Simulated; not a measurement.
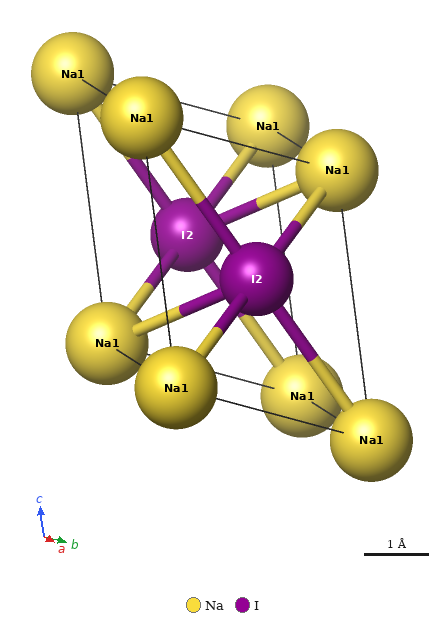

Figure 1. The input geometry (ball-and-stick view of the reduced cell, seen slightly off an axis; atoms are numbered from 1 in the order of the input). Near neighbours in the crystal (not all of them lie inside the picture): Na has 6 I at 3.19 to 3.22 Å; I has 6 Na at 3.19 to 3.22 Å.

## Single-point calculation of NaI

The run: single-point calculation of NaI (I4/mmm, 2 atoms in the cell). Method and program: DFT, PBEsol, all-electron LAPW, Dirac equation with spin-orbit coupling; levels at fixed fractional wave vectors of a strained or displaced cell.

The structure derives from an entry of the Crystallography Open Database. It belongs to a series of runs on one base structure; here: film at in-plane strain +0.005. Figures and captions count atoms from 1; the log counts them from 0 in places.

### The input
```yaml
crystal:
  lattice:
    - [3.21625094258, 3.21625094258, 0.0]
    - [-3.21625094258, 3.21625094258, 0.0]
    - [0.0, 3.21625094258, 3.19242535234]
  atoms:
    - { symbol: Na, position: [0.0, 0.0, 0.0] }
    - { symbol: I, position: [0.5, 0.5, 0.0] }
kpoints:
  mp_grid: { grid: [6, 6, 6] }
scf:
  occupations: { method: fixed }
  convergence: { dr2_threshold: 1.0e-10 }
hamiltonian:
  xc: pbesol
  pseudopotentials: { kind: all_electron, lapw: { basis_error: 0.0005 } }
magnetization:
  noncollinear: true
  spin_orbit: true
output:
  forces: true
  stress: true
  eigenstates:
    kpoints:
      - [0.0, 0.0, 0.0]
      - [-0.5, -0.5, -0.5]
      - [-0.5, 0.5, 0.0]
      - [0.0, 0.0, -0.5]
      - [0.0, -0.5, -0.5]
      - [0.0, 0.5, 0.0]
      - [-0.5, 0.0, 0.0]
      - [-0.5, 0.0, -0.5]
  eigenvalues: true
```

Launched with:
```bash
dft run input.yaml --threads 1 --pin off --max-ram 3072MiB --backend cpu --events-out ev --progress --plain --runs-dir out
```

### Output
```
LAPW: plane waves up to 6.316 Å⁻¹, error target 5.0e-4 eV per atom; Dirac's equation on spinors; Na in spheres of 1.498 Å, 9 of its electrons in bands; I in spheres of 1.695 Å, 25 of its electrons in bands (how accurate: hamiltonian.pseudopotentials.lapw.basis_error, Limitations)
Engine: dft, aarch64-unknown-linux-gnu
Pseudopotentials: kind: all_electron
Pseudopotential: Na, LAPW, valence charge 9, lapw/all_electron/dirac/gaussian/Na, Dirac's equation, gaussian nucleus
Pseudopotential: I, LAPW, valence charge 25, lapw/all_electron/dirac/gaussian/I, Dirac's equation, gaussian nucleus
Functional definition: PBEsol
  exchange = pbesol_x
  correlation = pbesol_c
davidson cushion auto → on  (no smearing: the cushion is to keep the highest requested band from converging to the state above it; pin scf.eigensolver.cushion to override)
non-collinear run that drives no moment, with spin-orbit: no starting moment large enough to seed its density (crystal.atoms[].spin), no starting occupations that ask for one, no magnetisation constraint and no magnetic field, so the semilocal B_xc is pinned to zero
Crystal: 2 atoms, lattice volume = 66.047 Å³
Basis set: ecut = 151.97797121416963 eV, 283 PW (Γ), exchange–correlation at level 2
Bands: 42, of which v1, the nominal top of the filled ones, is band 34 counted from 1 (33 counted from 0)
Symmetry: 16 space group operations + 16 with time reversal
Magnetic group: BNS 139.532 (UNI 1192), of the structure as read, at distance tolerance 4.0e-5 Å
k-points: 30 of 216
Non-local potential: Na, projectors of the file, none
Non-local potential: I, projectors of the file, none
Initial density: superposition of atomic densities (chi_scale 0.1, normalization cell, long waves kept (reshape's long-wave potential 0.00 eV rms))
Initial wavefunctions: plane waves of lowest kinetic energy (no species holds an atomic orbital)
Functional: x = pbesol(κ = 0.804, μ = 0.12345679012345678), c = pbesol(β = 0.046)
iter 1 solved again at ethr=4.45e-4 eV; its pass at ethr=1.00e-1 eV (dr2=1.51e-1 eV) is discarded
SCF iter   1: F=—  HF=-198045.111317 eV  |F-HF|=—  |Δ(HF+E_count)|=         —  Δρ=9.54e-3  dr2=1.51e-1  dr2_m=0.00e0 (ungated)  ethr=4.45e-4  |M|=0.00e0 ∫|m|=0.00e0 μB  β_m=0.30  ⟨swp⟩=2.8  Hψ=7986  notcnv=0
preconditioner: auto → none  [insulator: Δε(μ)=3.430 eV  Ē_g=10.835 eV  n_scr=14 (ndim 8)  ℏωp=12.9 eV  f_vac=0.038  ε∞_Penn≈2.4]
SCF iter   2: F=—  HF=-198045.068544 eV  |F-HF|=—  |Δ(HF+E_count)|=   4.28e-2  Δρ=5.55e-3  dr2=5.05e-2  dr2_m=0.00e0 (ungated)  ethr=4.45e-4  |M|=0.00e0 ∫|m|=0.00e0 μB  β_m=0.47  ⟨swp⟩=2.0  Hψ=3810  notcnv=0
iter 3 solved again at ethr=5.40e-6 eV; its pass at ethr=1.48e-4 eV (dr2=1.84e-3 eV) is discarded
SCF iter   3: F=—  HF=-198045.060070 eV  |F-HF|=—  |Δ(HF+E_count)|=   8.47e-3  Δρ=1.15e-3  dr2=1.84e-3  dr2_m=0.00e0 (ungated)  ethr=5.40e-6  |M|=0.00e0 ∫|m|=0.00e0 μB  β_m=0.56  ⟨swp⟩=2.3  Hψ=6637  notcnv=0
SCF iter   4: F=—  HF=-198045.061014 eV  |F-HF|=—  |Δ(HF+E_count)|=         —  Δρ=1.89e-4  dr2=3.07e-5  dr2_m=0.00e0 (ungated)  ethr=5.40e-6  |M|=0.00e0 ∫|m|=0.00e0 μB  β_m=0.62  ⟨swp⟩=3.0  Hψ=4058  notcnv=0
the basis was enlarged: its passes take 1003.6 KiB over the memory plan, 1 of 1 planned eigensolver slots
SCF iter   5: F=—  HF=-198045.061083 eV  |F-HF|=—  |Δ(HF+E_count)|=   6.92e-5  Δρ=3.09e-5  dr2=9.19e-7  dr2_m=0.00e0 (ungated)  ethr=9.02e-8  |M|=0.00e0 ∫|m|=0.00e0 μB  β_m=0.73  ⟨swp⟩=3.9  Hψ=4361  notcnv=0
SCF iter   6: F=—  HF=-198045.061085 eV  |F-HF|=—  |Δ(HF+E_count)|=   2.09e-6  Δρ=3.76e-6  dr2=1.43e-8  dr2_m=0.00e0 (ungated)  ethr=2.70e-9  |M|=0.00e0 ∫|m|=0.00e0 μB  β_m=0.67  ⟨swp⟩=4.0  Hψ=4380  notcnv=0
SCF iter   7: F=—  HF=-198045.061085 eV  |F-HF|=—  |Δ(HF+E_count)|=   1.76e-8  Δρ=1.23e-6  dr2=1.61e-9  dr2_m=0.00e0 (ungated)  ethr=4.21e-11  |M|=0.00e0 ∫|m|=0.00e0 μB  β_m=0.75  ⟨swp⟩=3.9  Hψ=4362  notcnv=0
SCF iter   8: F=-198045.061085 eV  HF=-198045.061085 eV  |F-HF|=1.16e-10  |Δ(HF+E_count)|=   2.12e-9  Δρ=1.61e-7  dr2=1.99e-11  dr2_m=0.00e0 (ungated)  ethr=5.51e-12 (applied; sched 4.73e-12)  |M|=0.00e0 ∫|m|=0.00e0 μB  ⟨swp⟩=3.9  Hψ=4315  notcnv=0
SCF 1 converged in 8 iterations: F = -198045.061085 eV  dr2 = 1.99e-11
```

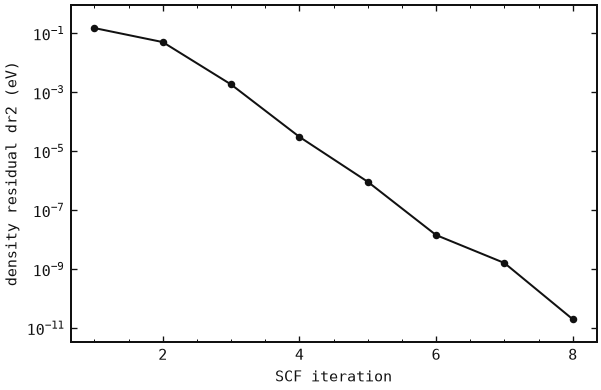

Figure 2. Convergence of the self-consistent field: density residual dr2 against the SCF iteration. The residual falls at every step.

```
NSCF: frozen V_eff on 8 k-points
SCF converged after 8 iterations
Magnetization: |M| = 0.0000 μB,  M = (+0.0000, +0.0000, +0.0000) μB
Absolute magnetization: 0.0000 μB (∫|m|)
  site 0: m = (+0.0000, +0.0000, +0.0000) μB, |m| = 0.0000 μB  (R = 1.50 Å)
  site 1: m = (+0.0000, +0.0000, +0.0000) μB, |m| = 0.0000 μB  (R = 1.69 Å)
Free energy (F): -198045.061085 eV
Harris-Foulkes:  -198045.061085 eV  (|F-HF|=1.16e-10)
Internal energy: -198045.061085 eV  (E = F + TS)
E sigma→0 (E₀):  -198045.061085 eV
Fermi energy:    4.430540 eV
--- Per-component energies (eV) ---
  E_band       = -1621.131270
  E_kinetic    = 209623.331878
  E_xc         = -5243.022772
  E_electrostatic = -402425.370191  (all electrons and nuclei)
  E_smearing   = -0.000000  (= −TS)
  E_closure    = 0.000000  (closes the sum)
  E_atoms      = -198039.384029  (free atoms, spherical and without spin; not in F)
  Σ components = -198045.061085   (vs F -198045.061085, Δ=0.00e0)
  Basis errors (estimates in eV, not in F): energy 2.1e-4 per atom: plane waves 1.9e-4 (9.9e-5 summed), levels above the bands 0.0e0, relativity 2.4e-8, radial functions 1.7e-5, core shells 1.0e-12; eigenvalues (radial functions only) 2.3e-6; not estimated: angular momenta, meshes, grids; target (lapw.basis_error) 5.0e-4; muffin-tin radii Na 1.498 Å, I 1.695 Å
--- Forces (eV/Å), atoms counted from 1 ---
  atom   1  Na     0.00000000     0.00000000     0.00000000
  atom   2  I      0.00000000     0.00000000     0.00000000
  max |Σ_I F_I| component: 2.58e-26 eV/Å
--- Stress (GPa, compression-positive) ---
       -0.138089       0.000000       0.000000
        0.000000      -0.138089       0.000000
        0.000000       0.000000       0.068301
  P = ⅓ Tr σ = -0.0693 GPa (-0.693 kbar)
--- Band table (eV; the first three rows and the last of 30) ---
  k-point 0: bands = ["-168.8835", "-168.8835", "-123.6353", "-123.6353", "-112.6630", "-112.6630", "-112.6627", "-112.6627", "-46.0846", "-46.0846", "-39.9432", "-39.9432", "-39.9428", "-39.9428", "-38.2293", "-38.2293", "-38.2287", "-38.2287", "-38.2264", "-38.2264", "-18.2859", "-18.2859", "-18.1077", "-18.1077", "-18.1076", "-18.1076", "-7.0297", "-7.0297", "3.3261", "3.3261", "4.4241", "4.4241", "4.4305", "4.4305", "7.6614", "7.6614", "11.9321", "11.9321", "11.9485", "11.9485", "11.9980", "11.9980"]
  k-point 1: bands = ["-168.8835", "-168.8835", "-123.6353", "-123.6353", "-112.6630", "-112.6630", "-112.6627", "-112.6627", "-46.0845", "-46.0845", "-39.9432", "-39.9432", "-39.9428", "-39.9428", "-38.2292", "-38.2292", "-38.2287", "-38.2287", "-38.2264", "-38.2264", "-18.2867", "-18.2867", "-18.1087", "-18.1087", "-18.1082", "-18.1082", "-6.9231", "-6.9231", "2.9153", "2.9153", "3.8360", "3.8360", "4.1794", "4.1794", "8.8158", "8.8158", "10.9019", "10.9019", "12.1628", "12.1628", "12.5511", "12.5511"]
  k-point 2: bands = ["-168.8835", "-168.8835", "-123.6353", "-123.6353", "-112.6630", "-112.6630", "-112.6627", "-112.6627", "-46.0845", "-46.0845", "-39.9431", "-39.9431", "-39.9427", "-39.9427", "-38.2292", "-38.2292", "-38.2286", "-38.2286", "-38.2263", "-38.2263", "-18.2881", "-18.2881", "-18.1107", "-18.1107", "-18.1092", "-18.1092", "-6.7081", "-6.7081", "2.1879", "2.1879", "3.2742", "3.2742", "3.7533", "3.7533", "9.1318", "9.1318", "9.8290", "9.8290", "12.3142", "12.3142", "14.0109", "14.0109"]
  k-point 29: bands = ["-168.8835", "-168.8835", "-123.6353", "-123.6353", "-112.6630", "-112.6630", "-112.6627", "-112.6627", "-46.0845", "-46.0845", "-39.9432", "-39.9432", "-39.9427", "-39.9427", "-38.2292", "-38.2292", "-38.2286", "-38.2286", "-38.2262", "-38.2262", "-18.2887", "-18.2887", "-18.1112", "-18.1112", "-18.1100", "-18.1100", "-6.6002", "-6.6002", "2.0624", "2.0624", "2.9063", "2.9063", "3.3096", "3.3096", "9.4594", "9.4594", "10.4749", "10.4749", "12.5859", "12.5859", "12.8017", "12.8017"]
```

### Results in brief

```csv
quantity,value
outcome,converged
space group (tolerance 0.01 Å),I4/mmm (139)
electrons in bands (core shells apart),34
free energy,−198045.0611 eV
Fermi energy,4.431 eV
gap on the k-point mesh,3.23 eV
net moment of the cell,0.00 μB
integrated absolute moment,0.00 μB
pressure,−0.07 GPa
largest force (length of the vector),under 0.001 eV/Å
hardware,"1 thread of Arm Neoverse V1, 24 GiB of memory available, shared host"
wall time,53 s
peak memory,0.39 GiB
```
